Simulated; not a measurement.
# Image charges in a defect calculation: H_i in AlH₃

An H interstitial, placed in a void with 6 neighbours (H_i) in AlH₃ (Fd3̄m), in a supercell of 64 atoms. The total energies were computed with PBEsol. The same total energies are turned into formation energies twice: with the image charges screened by the host's static dielectric constant, and with no screening of the image charge.

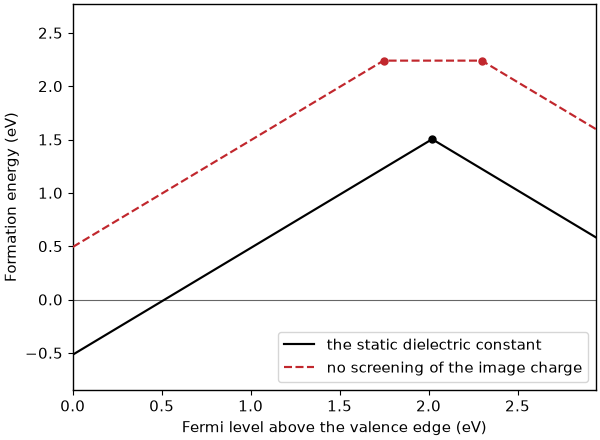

| charge state | static dielectric constant (eV) | no screening of the image charge (eV) | difference (eV) |
| --- | --- | --- | --- |
| +1 | −0.52 | 0.49 | 1.01 |
| 0 | 2.24 | 2.24 | 0.00 |
| −1 | 3.52 | 4.54 | 1.01 |

The image correction then takes the full Coulomb energy of point charges in vacuum; the state −1 shifts up by 1.01 eV, while the neutral one stays. The lowest states through the gap then read +1 → 0 → −1 in place of +1 → −1. Energies are for the Fermi level at the valence edge, with pure elements as references.

Measured cost of this study's runs, whether or not they are used above, all on 4 threads of Arm Neoverse V2, shared host:

| run | level | formula | atoms | charge | k-mesh | cutoff | runs | wall time |
| --- | --- | --- | --- | --- | --- | --- | --- | --- |
| relaxation of atoms | PBEsol | Al16H49 | 65 | -1 | 1×1×1 | 420 eV | 1 | 35 s |
| relaxation of atoms | PBEsol, spin-polarised | Al16H49 | 65 | 0 | 1×1×1 | 420 eV | 1 | 21 s |
| relaxation of atoms | PBEsol | Al16H49 | 65 | +1 | 1×1×1 | 420 eV | 1 | 55 s |
| relaxation of atoms | PBEsol, spin-polarised | Al16H49 | 65 | +1 | 1×1×1 | 420 eV | 1 | 28 s |
| relaxation of atoms | PBEsol | AlH3 | 64 | 0 | 1×1×1 | 420 eV | 1 | 4.7 s |
| SCF and bands | PBEsol | AlH3 | 16 | 0 | 6×6×6 | 420 eV | 2 | 6.5 to 7.4 s each |
| SCF, from a saved state | PBEsol | Al16H49 | 65 | -1 | 2×2×2 | 420 eV | 1 | 18 s |
| SCF, from a saved state | PBEsol, spin-polarised | Al16H49 | 65 | 0 | 2×2×2 | 420 eV | 3 | 30 to 35 s each |
| SCF and fields at the nuclei, from a saved state | PBEsol, spin-polarised | Al16H49 | 65 | 0 | 2×2×2 | 420 eV | 1 | 38 s |
| SCF, from a saved state | PBEsol | Al16H49 | 65 | +1 | 2×2×2 | 420 eV | 1 | 15 s |
| SCF and fields at the nuclei, from a saved state | PBEsol, spin-polarised | Al16H49 | 65 | +1 | 2×2×2 | 420 eV | 1 | 34 s |
| SCF | PBEsol | AlH3 | 64 | 0 | 2×2×2 | 420 eV | 1 | 4.7 s |
| place-levels (post-processing) | PBEsol | Al16H49 | 65 | 0 | – | – | 1 | 0.4 s |
| place-levels (post-processing) (altered settings) | PBEsol | Al16H49 | 65 | 0 | – | – | 1 | 0.39 s |

Each time is that of one step. Some steps read the files of earlier runs, which need not all be listed here.
